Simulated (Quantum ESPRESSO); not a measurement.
# Bands by layer and vacuum level of the (001) face of SrAlSi (slab Sr3Al4Si4), part 4 of 6

Aim: the bands that angle-resolved photoemission would see on the (001) face of SrAlSi (slab Sr3Al4Si4), and the vacuum level.

Quantum ESPRESSO 7.5; DFT, PBEsol, plane waves, ultrasoft GBRV pseudopotentials, scalar-relativistic.

So far. Step 2 (The crystal that the slab is cut from): The run ends at a pressure of -1.45 GPa.

### Step 6. Bands by layer

The bands are solved at chosen points on the fixed potential, and their plane-wave coefficients give each state's share by layer.

bands.in

```
&control
  calculation = 'bands'
  prefix = 'pes'
  outdir = './tmp'
  pseudo_dir = './pp'
  verbosity = 'high'
/
&system
  ibrav = 0
  nat = 11
  ntyp = 3
  ecutwfc = 40.0
  ecutrho = 200.0
  occupations = 'smearing'
  nbnd = 39
  smearing = 'fd'
  degauss = 0.00367
/
&electrons
  conv_thr = 1.1e-08
  mixing_beta = 0.3
  electron_maxstep = 120
  mixing_mode = 'local-TF'
  diago_full_acc = .true.
/
ATOMIC_SPECIES
Al 26.9815 al_pbesol_v1.uspp.F.UPF
Si 28.0850 si_pbesol_v1.uspp.F.UPF
Sr 87.6200 sr_pbesol_v1.uspp.F.UPF
CELL_PARAMETERS angstrom
 4.249780360 0.000000000 0.000000000
 -2.124890180 3.680416030 0.000000000
 0.000000000 0.000000000 28.338487360
ATOMIC_POSITIONS crystal
Al 0.333333330 0.666666670 0.757076330
Si 0.666666670 0.333333330 0.746528960
Sr 0.000000000 0.000000000 0.670403460
Al 0.333333330 0.666666670 0.584328710
Si 0.666666670 0.333333330 0.584328710
Sr 0.000000000 0.000000000 0.500000000
Al 0.333333330 0.666666670 0.415671290
Si 0.666666670 0.333333330 0.415671290
Sr 0.000000000 0.000000000 0.329596540
Al 0.333333330 0.666666670 0.242923670
Si 0.666666670 0.333333330 0.253471040
K_POINTS crystal
38
 0.33333333 0.33333333 0.00000000 1
 0.31250000 0.31250000 0.00000000 1
 0.29166667 0.29166667 0.00000000 1
 0.27083333 0.27083333 0.00000000 1
 0.25000000 0.25000000 0.00000000 1
 0.22916667 0.22916667 0.00000000 1
 ! [... 30 more points ...]
 0.37500000 0.25000000 0.00000000 1
 0.35416667 0.29166667 0.00000000 1
```

The run is started by

```sh
$ OMP_NUM_THREADS=1 mpirun -n 8 pw.x -nk 8 -in bands.in > bands.out
```

The program printed:

```text
[banner, memory and clock lines left out]
Program PWSCF v.7.5 starts

          URL

     Atomic positions and unit cell read from directory:
     ./tmp/pes.save/

     Message from routine setup:
     using ibrav=0 with symmetry is DISCOURAGED, use correct ibrav instead

     G-vector sticks info

     bravais-lattice index     =            0
     lattice parameter (alat)  =       8.0309  a.u.
     unit-cell volume          =    2991.1395 (a.u.)^3
     number of atoms/cell      =           11
     number of atomic types    =            3
     number of electrons       =        58.00
     number of Kohn-Sham states=           39
     kinetic-energy cutoff     =      40.0000  Ry
     charge density cutoff     =     200.0000  Ry
     Exchange-correlation= SLA  PW   PSX  PSC
                           (   1   4  10   8   0   0   0)

     celldm(1)=   8.030921  celldm(2)=   0.000000  celldm(3)=   0.000000
     celldm(4)=   0.000000  celldm(5)=   0.000000  celldm(6)=   0.000000

     crystal axes: (cart. coord. in units of alat)
               a(1) = (   1.000000   0.000000   0.000000 )
               a(2) = (  -0.500000   0.866025   0.000000 )
               a(3) = (   0.000000   0.000000   6.668224 )

     reciprocal axes: (cart. coord. in units 2 pi/alat)
               b(1) = (  1.000000  0.577351 -0.000000 )
               b(2) = (  0.000000  1.154701  0.000000 )
               b(3) = (  0.000000 -0.000000  0.149965 )

     PseudoPot. # 1 for Al read from file:
     ./pp/al_pbesol_v1.uspp.F.UPF
     Pseudo is Ultrasoft + core correction, Zval =  3.0
     Generated by new atomic code, or converted to UPF format
     Using radial grid of  893 points,  3 beta functions with:
                l(1) =   0
                l(2) =   1
                l(3) =   2
     Q(r) pseudized with  8 coefficients,  rinner =    0.900   0.900   0.900
                                                       0.900   0.900

     PseudoPot. # 2 for Si read from file:
     ./pp/si_pbesol_v1.uspp.F.UPF
     Pseudo is Ultrasoft + core correction, Zval =  4.0
     Generated by new atomic code, or converted to UPF format
     Using radial grid of  899 points,  6 beta functions with:
                l(1) =   0
                l(2) =   0
                l(3) =   1
                l(4) =   1
                l(5) =   2
                l(6) =   2
     Q(r) pseudized with  8 coefficients,  rinner =    0.900   0.900   0.900
                                                       0.900   0.900

     PseudoPot. # 3 for Sr read from file:
     ./pp/sr_pbesol_v1.uspp.F.UPF
     Pseudo is Ultrasoft + core correction, Zval = 10.0
     Generated by new atomic code, or converted to UPF format
     Using radial grid of  883 points,  6 beta functions with:
                l(1) =   0
                l(2) =   0
                l(3) =   1
                l(4) =   1
                l(5) =   2
                l(6) =   2
     Q(r) pseudized with  6 coefficients,  rinner =    1.400   1.400   1.400
                                                       1.400   1.400

     atomic species   valence    mass     pseudopotential
     Al                3.00    26.98150     Al( 1.00)
     Si                4.00    28.08500     Si( 1.00)
     Sr               10.00    87.62000     Sr( 1.00)

     12 Sym. Ops. (no inversion) found

                                    s                        frac. trans.

      isym =  1     identity

 cryst.   s( 1) = (     1          0          0      )
                  (     0          1          0      )
                  (     0          0          1      )

 cart.    s( 1) = (  1.0000000  0.0000000  0.0000000 )
                  (  0.0000000  1.0000000  0.0000000 )
                  (  0.0000000  0.0000000  1.0000000 )

      isym =  2     180 deg rotation - cart. axis [0,1,0]

 cryst.   s( 2) = (    -1          0          0      )
                  (     1          1          0      )
                  (     0          0         -1      )

 cart.    s( 2) = ( -1.0000000  0.0000000  0.0000000 )
                  (  0.0000000  1.0000000  0.0000000 )
                  (  0.0000000  0.0000000 -1.0000000 )

      isym =  3     120 deg rotation - cryst. axis [0,0,1]

 cryst.   s( 3) = (     0          1          0      )
                  (    -1         -1          0      )
                  (     0          0          1      )

 cart.    s( 3) = ( -0.5000000 -0.8660258  0.0000000 )
                  (  0.8660250 -0.5000000  0.0000000 )
                  (  0.0000000  0.0000000  1.0000000 )

      isym =  4     120 deg rotation - cryst. axis [0,0,-1]

 cryst.   s( 4) = (    -1         -1          0      )
                  (     1          0          0      )
                  (     0          0          1      )

 cart.    s( 4) = ( -0.5000000  0.8660258  0.0000000 )
                  ( -0.8660250 -0.5000000  0.0000000 )
                  (  0.0000000  0.0000000  1.0000000 )

      isym =  5     180 deg rotation - cryst. axis [1,-1,0]

 cryst.   s( 5) = (     0         -1          0      )
[...]
cart.    s( 5) = (  0.5000000 -0.8660258  0.0000000 )
[...]
isym =  6     180 deg rotation - cryst. axis [2,1,0]

 cryst.   s( 6) = (     1          1          0      )
[...]
cart.    s( 6) = (  0.5000000  0.8660258  0.0000000 )
[...]
isym =  7     inv. 180 deg rotation - cart. axis [0,0,1]

 cryst.   s( 7) = (     1          0          0      )
[...]
cart.    s( 7) = (  1.0000000  0.0000000  0.0000000 )
[...]
isym =  8     inv. 180 deg rotation - cart. axis [1,0,0]

 cryst.   s( 8) = (    -1          0          0      )
[...]
cart.    s( 8) = ( -1.0000000  0.0000000  0.0000000 )
[...]
isym =  9     inv.  60 deg rotation - cryst. axis [0,0,1]

 cryst.   s( 9) = (    -1         -1          0      )
[...]
cart.    s( 9) = ( -0.5000000  0.8660258  0.0000000 )
[...]
isym = 10     inv.  60 deg rotation - cryst. axis [0,0,-1]

 cryst.   s(10) = (     0          1          0      )
[...]
cart.    s(10) = ( -0.5000000 -0.8660258  0.0000000 )
[...]
isym = 11     inv. 180 deg rotation - cryst. axis [0,1,0]

 cryst.   s(11) = (     1          1          0      )
                  (     0         -1          0      )
                  (     0          0          1      )

 cart.    s(11) = (  0.5000000  0.8660258  0.0000000 )
                  (  0.8660250 -0.5000000  0.0000000 )
                  (  0.0000000  0.0000000  1.0000000 )

[...]
k(   13) = (   0.0833333   0.1443376   0.0000000), wk =   0.0526316
        k(   14) = (   0.0625000   0.1082532   0.0000000), wk =   0.0526316
        k(   15) = (   0.0416667   0.0721688   0.0000000), wk =   0.0526316
        k(   16) = (   0.0208333   0.0360844   0.0000000), wk =   0.0526316
[...]
cryst. coord.
[...]
k(   31) = (   0.5000000   0.0000000   0.0000000), wk =   0.0526316
        k(   32) = (   0.4791667   0.0416667   0.0000000), wk =   0.0526316
        k(   33) = (   0.4583333   0.0833333   0.0000000), wk =   0.0526316
        k(   34) = (   0.4375000   0.1250000   0.0000000), wk =   0.0526316
        k(   35) = (   0.4166667   0.1666667   0.0000000), wk =   0.0526316
        k(   36) = (   0.3958333   0.2083333   0.0000000), wk =   0.0526316
        k(   37) = (   0.3750000   0.2500000   0.0000000), wk =   0.0526316
        k(   38) = (   0.3541667   0.2916667   0.0000000), wk =   0.0526316

     Dense  grid:   142585 G-vectors     FFT dimensions: (  40,  40, 243)

     Smooth grid:   102059 G-vectors     FFT dimensions: (  36,  36, 216)

     Dynamical RAM for                 wfc:       7.60 MB

     Dynamical RAM for     wfc (w. buffer):       7.60 MB

     Dynamical RAM for           str. fact:       6.53 MB

     Dynamical RAM for           local pot:       0.00 MB

     Dynamical RAM for          nlocal pot:      31.59 MB

     Dynamical RAM for                qrad:       3.41 MB

     Dynamical RAM for          rho,v,vnew:      15.43 MB

     Dynamical RAM for           G-vectors:       8.94 MB

     Dynamical RAM for          h,s,v(r/c):       0.28 MB

     Dynamical RAM for          <psi|beta>:       0.10 MB

     Dynamical RAM for                 psi:      15.21 MB

     Dynamical RAM for                hpsi:      15.21 MB

     Dynamical RAM for                spsi:      15.21 MB

     Dynamical RAM for      wfcinit/wfcrot:      15.24 MB

     Dynamical RAM for           addusdens:      53.58 MB

     The potential is recalculated from file :
     ./tmp/pes.save/charge-density

     negative rho (up, down):  1.997E-01 0.000E+00
     Starting wfcs are   71 randomized atomic wfcs

     Band Structure Calculation
     Davidson diagonalization with overlap

     Computing kpt #:     1  of     5 on this pool

     Computing kpt #:     2  of     5 on this pool

     Computing kpt #:     3  of     5 on this pool

     Computing kpt #:     4  of     5 on this pool

     Computing kpt #:     5  of     5 on this pool

     ethr =  1.90E-11,  avg # of iterations = 70.5

     End of band structure calculation

          k = 0.3333 0.5774 0.0000 ( 12780 PWs)   bands (ev):

   -32.9896 -32.8725 -32.8725 -15.1219 -15.1064 -15.1057 -15.0021 -15.0019
   -14.9976 -14.9975 -14.9894 -14.9870  -5.3580  -5.3241  -4.6039  -4.6039
    -3.5216  -3.4732  -2.7834  -2.7834  -1.8307  -1.4848  -0.7086  -0.6777
     0.7790   1.0441   1.5446   1.8929   1.9738   2.0163   2.9472   3.0216
     4.7142   4.7671   5.2622   5.5752   5.7301   5.7609   6.1669

          k = 0.3125 0.5413 0.0000 ( 12772 PWs)   bands (ev):

   -32.9897 -32.8726 -32.8726 -15.1222 -15.1176 -15.0928 -15.0117 -15.0115
   -14.9898 -14.9874 -14.9863 -14.9862  -5.3823  -5.3508  -4.6297  -4.6297
    -3.4958  -3.4578  -2.7627  -2.7625  -1.7840  -1.4510  -0.6777  -0.6481
     0.7508   1.0157   1.5547   1.9062   1.9472   2.0043   2.9650   3.0534
     4.7069   4.7615   5.1953   5.5719   5.6330   5.8424   6.0891

          k = 0.2917 0.5052 0.0000 ( 12782 PWs)   bands (ev):

   -32.9900 -32.8729 -32.8729 -15.1257 -15.1234 -15.0794 -15.0199 -15.0197
   -14.9909 -14.9884 -14.9727 -14.9726  -5.4574  -5.4356  -4.7107  -4.7106
    -3.4088  -3.3931  -2.6856  -2.6852  -1.6611  -1.3604  -0.5934  -0.5663
     0.6571   0.9341   1.6026   1.8642   1.8792   2.0339   3.0280   3.1543
     4.5652   4.8730   5.1001   5.3835   5.6111   5.9094   6.0213

          k = 0.2708 0.4691 0.0000 ( 12804 PWs)   bands (ev):

   -32.9904 -32.8733 -32.8733 -15.1297 -15.1255 -15.0659 -15.0240 -15.0237
   -14.9929 -14.9903 -14.9591 -14.9590  -5.5770  -5.5739  -4.8406  -4.8406
    -3.2652  -3.2573  -2.5435  -2.5433  -1.4854  -1.2279  -0.4686  -0.4420
     0.5048   0.8153   1.6844   1.7482   1.7636   2.1566   3.1336   3.3187
     4.3631   5.0177   5.0673   5.1237   5.6078   5.8294   5.8599

          k = 0.2500 0.4330 0.0000 ( 12796 PWs)   bands (ev):

[...]
4.1443   4.8656   5.0492   5.1886   5.4601   5.7156   5.7473

          k = 0.2292 0.3969 0.0000 ( 12806 PWs)   bands (ev):

[...]
3.9447   4.6231   5.0706   5.2180   5.2660   5.5203   5.6735

          k = 0.2083 0.3608 0.0000 ( 12808 PWs)   bands (ev):

[...]
4.0558   4.4039   4.9861   5.0753   5.1872   5.3387   5.5821

          k = 0.1875 0.3248 0.0000 ( 12796 PWs)   bands (ev):

[...]
4.2039   4.3318   4.7992   4.9776   5.0173   5.2838   5.4328

          k = 0.1667 0.2887 0.0000 ( 12782 PWs)   bands (ev):

[...]
4.0512   4.4389   4.7854   4.7873   4.8661   5.2717   5.2817

          k = 0.1458 0.2526 0.0000 ( 12774 PWs)   bands (ev):

[...]
4.0640   4.3431   4.5909   4.7456   4.8759   5.1500   5.2055

          k = 0.1250 0.2165 0.0000 ( 12734 PWs)   bands (ev):

[...]
4.1047   4.2673   4.4206   4.6687   4.7581   5.0329   5.1901

          k = 0.1042 0.1804 0.0000 ( 12718 PWs)   bands (ev):

[...]
4.1053   4.2872   4.3005   4.6009   4.6437   4.9173   5.0888

          k = 0.0833 0.1443 0.0000 ( 12692 PWs)   bands (ev):

[...]
4.0812   4.2308   4.2826   4.5629   4.6732   4.7734   4.9568

          k = 0.0625 0.1083 0.0000 ( 12688 PWs)   bands (ev):

[...]
4.0399   4.1164   4.3228   4.4737   4.6294   4.7329   4.7753

          k = 0.0417 0.0722 0.0000 ( 12685 PWs)   bands (ev):

[...]
3.9263   4.0265   4.1228   4.2744   4.5576   4.5673   4.7547

          k = 0.0208 0.0361 0.0000 ( 12657 PWs)   bands (ev):

[...]
3.7669   3.8677   4.0371   4.1818   4.2708   4.3245   4.8268

[...]
k = 0.5000 0.2887 0.0000 ( 12802 PWs)   bands (ev):

[...]
3.1740   3.5627   3.6125   3.9585   5.5152   5.6984   5.9290

          k = 0.4792 0.3248 0.0000 ( 12798 PWs)   bands (ev):

[...]
3.2328   3.6508   3.6794   3.9176   5.5715   5.6733   5.8849

          k = 0.4583 0.3608 0.0000 ( 12776 PWs)   bands (ev):

[...]
3.3653   3.7012   3.8927   4.0094   5.6117   5.7057   5.8104

          k = 0.4375 0.3969 0.0000 ( 12804 PWs)   bands (ev):

[...]
3.5438   3.6164   4.2284   4.3893   5.5295   5.7573   5.8454

          k = 0.4167 0.4330 0.0000 ( 12800 PWs)   bands (ev):

[...]
3.8003   4.0583   4.6034   4.8498   5.4314   5.6438   5.8866

          k = 0.3958 0.4691 0.0000 ( 12792 PWs)   bands (ev):

[...]
4.1209   4.5889   4.8663   5.3202   5.3317   5.5779   5.8829

          k = 0.3750 0.5052 0.0000 ( 12780 PWs)   bands (ev):

   -32.9899 -32.8728 -32.8728 -15.1303 -15.1230 -15.0765 -15.0246 -15.0243
   -14.9905 -14.9881 -14.9698 -14.9697  -5.4275  -5.3956  -4.6754  -4.6754
    -3.4745  -3.4676  -2.7540  -2.7537  -1.6179  -1.3306  -0.5653  -0.5420
     0.7168   0.9647   1.5219   1.8466   1.9121   2.0576   2.9609   3.1129
     4.4410   4.8548   5.1061   5.2517   5.6426   5.7713   5.9134

          k = 0.3542 0.5413 0.0000 ( 12782 PWs)   bands (ev):

   -32.9897 -32.8726 -32.8726 -15.1222 -15.1186 -15.0920 -15.0128 -15.0126
   -14.9897 -14.9873 -14.9854 -14.9853  -5.3782  -5.3452  -4.6248  -4.6248
    -3.5037  -3.4691  -2.7723  -2.7720  -1.7777  -1.4468  -0.6739  -0.6449
     0.7595   1.0203   1.5430   1.8905   1.9544   2.0192   2.9557   3.0469
     4.6824   4.7595   5.2299   5.5055   5.6570   5.8292   6.1006

     XML data file, pseudopotentials, collected wavefunctions

                                        0.00s GPU  (     375 calls)
```

Elapsed: 60 s, on 8 MPI ranks of Arm Neoverse V2, shared host.

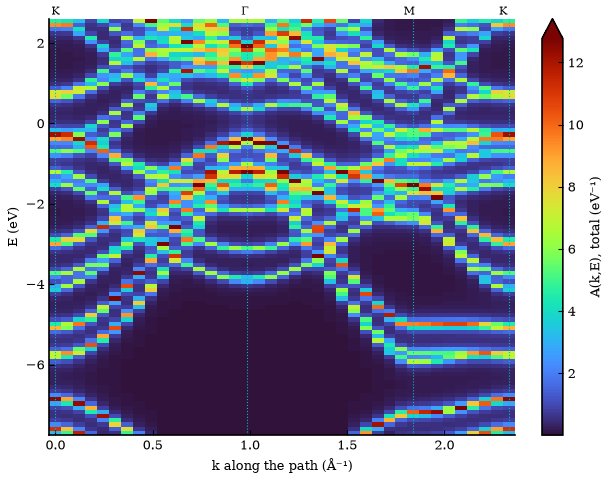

A(k,E), total over k along the path and E. Zero: Fermi level.

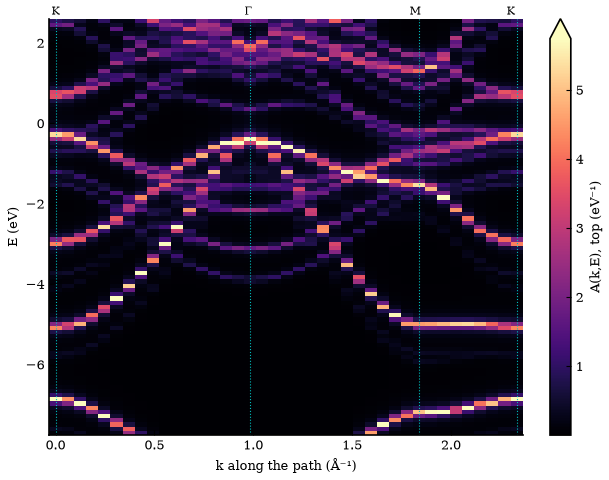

A(k,E), top over k along the path and E. Zero: Fermi level.

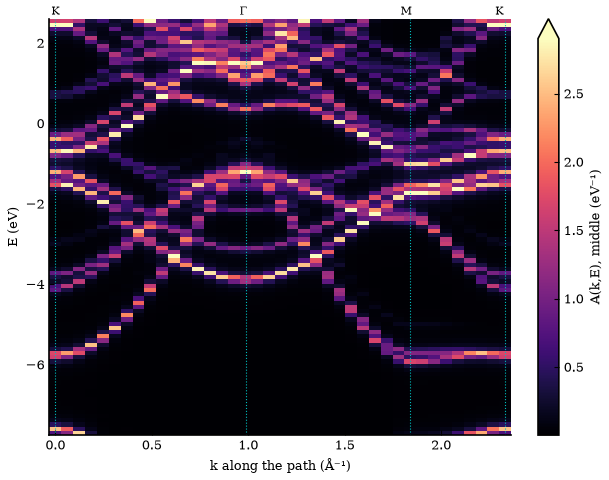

A(k,E), middle over k along the path and E. Zero: Fermi level.

Peaks of A(k,E) at the labelled points: for each region the eleven nearest the zero at most, each over 6 % of that point's highest, and the highest may be left out; weight and spread sum the levels within three half widths or 0.3 eV, so near peaks share levels. Peaks of the spectral function, the first 40 of 91 rows:

| point | weight on | E (eV) | A (1/eV) | weight near the peak | rms spread of levels (eV) |
| --- | --- | --- | --- | --- | --- |
| K | total | -2.96 | 11.7 | 2 | 0.015 |
| K | total | -1.48 | 6.549 | 2 | 0.133 |
| K | total | -1.22 | 6.718 | 2 | 0.133 |
| K | total | -0.72 | 6.768 | 1 | 0 |
| K | total | -0.36 | 9.488 | 3 | 0.051 |
| K | total | -0.28 | 12.25 | 3 | 0.051 |
| K | total | 0.7 | 8.498 | 2 | 0.037 |
| K | total | 0.74 | 8.567 | 2 | 0.037 |
| K | total | 2.48 | 10.07 | 2 | 0.026 |
| K | top | -2.96 | 5.464 | 0.938 | 0.015 |
| K | top | -1.48 | 0.841 | 0.288 | 0.131 |
| K | top | -1.22 | 1.108 | 0.288 | 0.131 |
| K | top | -0.72 | 0.989 | 0.136 | 0 |
| K | top | -0.28 | 5.298 | 1.128 | 0.043 |
| K | top | 0.7 | 3.938 | 0.929 | 0.037 |
| K | top | 0.74 | 3.954 | 0.929 | 0.037 |
| K | top | 2.48 | 1.973 | 0.383 | 0.026 |
| K | middle | -3.76 | 1.023 | 0.159 | 0 |
| K | middle | -1.48 | 2.972 | 0.824 | 0.132 |
| K | middle | -1.22 | 2.452 | 0.824 | 0.132 |
| K | middle | -0.72 | 3.305 | 0.506 | 0 |
| K | middle | -0.38 | 2.412 | 0.433 | 0.041 |
| K | middle | 0.7 | 0.374 | 0.085 | 0.037 |
| K | middle | 0.74 | 0.385 | 0.085 | 0.037 |
| K | middle | 2.46 | 3.865 | 0.755 | 0.026 |
| Γ | total | -2.16 | 6.487 | 1 | 0 |
| Γ | total | -1.58 | 6.721 | 1 | 0 |
| Γ | total | -1.22 | 13.8 | 4 | 0.083 |
| Γ | total | -1.06 | 13.98 | 4 | 0.083 |
| Γ | total | -0.4 | 25.48 | 4 | 0.004 |
| Γ | total | 0.36 | 6.645 | 1 | 0 |
| Γ | total | 1.04 | 8.172 | 2 | 0.048 |
| Γ | total | 1.12 | 8.373 | 2 | 0.048 |
| Γ | total | 1.46 | 14.7 | 3 | 0.041 |
| Γ | total | 1.88 | 16.69 | 4 | 0.058 |
| Γ | total | 2.54 | 6.522 | 1 | 0 |
| Γ | top | -2.16 | 2.559 | 0.399 | 0 |
| Γ | top | -1.58 | 2.019 | 0.314 | 0 |
| Γ | top | -1.06 | 0.749 | 0.168 | 0.082 |
| Γ | top | -0.4 | 12.26 | 1.936 | 0.004 |

States with weight above 0.08 nearest the zero at K of the zone, within the window kept, -8.0 to 2.6 eV (levels that the program groups as degenerate share a row):

| E (eV) | weight, total | weight, top | weight, middle |
| --- | --- | --- | --- |
| -1.49 | 1.00 | 0.12 | 0.46 |
| -1.22 | 1.00 | 0.16 | 0.36 |
| -0.72 | 1.00 | 0.14 | 0.51 |
| -0.37 | 1.00 | 0.20 | 0.36 |
| -0.29 | 1.00 | 0.47 | 0.03 |
| -0.25 | 1.00 | 0.46 | 0.04 |
| 0.68 | 1.00 | 0.47 | 0.04 |
| 0.76 | 1.00 | 0.46 | 0.04 |
| 2.45 | 1.00 | 0.16 | 0.43 |
| 2.50 | 1.00 | 0.23 | 0.33 |

States with weight above 0.08 nearest the zero at Γ of the zone, within the window kept, -8.0 to 2.6 eV (levels that the program groups as degenerate share a row):

| E (eV) | weight, total | weight, top | weight, middle |
| --- | --- | --- | --- |
| -1.57 | 1.00 | 0.31 | 0.19 |
| -1.23 | 2.00 | 0.07 | 0.48 |
| -1.06 | 2.00 | 0.10 | 0.34 |
| -0.40 | 2.00 | 0.98 | 0.02 |
| -0.39 | 2.00 | 0.96 | 0.02 |
| 0.36 | 1.00 | 0.25 | 0.32 |
| 1.03 | 1.00 | 0.08 | 0.35 |
| 1.12 | 1.00 | 0.17 | 0.20 |
| 1.45 | 2.00 | 0.16 | 0.66 |
| 1.54 | 1.00 | 0.32 | 0.13 |

States with weight above 0.08 nearest the zero at M of the zone, within the window kept, -8.0 to 2.6 eV (levels that the program groups as degenerate share a row):

| E (eV) | weight, total | weight, top | weight, middle |
| --- | --- | --- | --- |
| -1.50 | 1.00 | 0.49 | 0.01 |
| -1.01 | 1.00 | 0.21 | 0.41 |
| -0.74 | 1.00 | 0.45 | 0.05 |
| -0.64 | 1.00 | 0.32 | 0.21 |
| -0.33 | 1.00 | 0.25 | 0.18 |
| -0.20 | 1.00 | 0.39 | 0.07 |
| 0.42 | 1.00 | 0.12 | 0.27 |
| 0.91 | 1.00 | 0.34 | 0.14 |
| 1.30 | 1.00 | 0.37 | 0.07 |
| 1.35 | 1.00 | 0.47 | 0.04 |

(Continued in part 5 of 6.)

[Logs are printed without paths, hosts, clocks, repeated set-up lines and the standing remarks that a program may print on its own settings, such as how far it seeks lower states.]

[Hosts, paths, dates, database ids (printed as entryN), source tags and the programs' standing remarks are cut or masked in the printed files.]

[Maps of the electrostatic potential energy from the unnamed code leave out the sawtooth potential of an applied field or a dipole correction, so their vacuum need not be flat; work functions include it.]
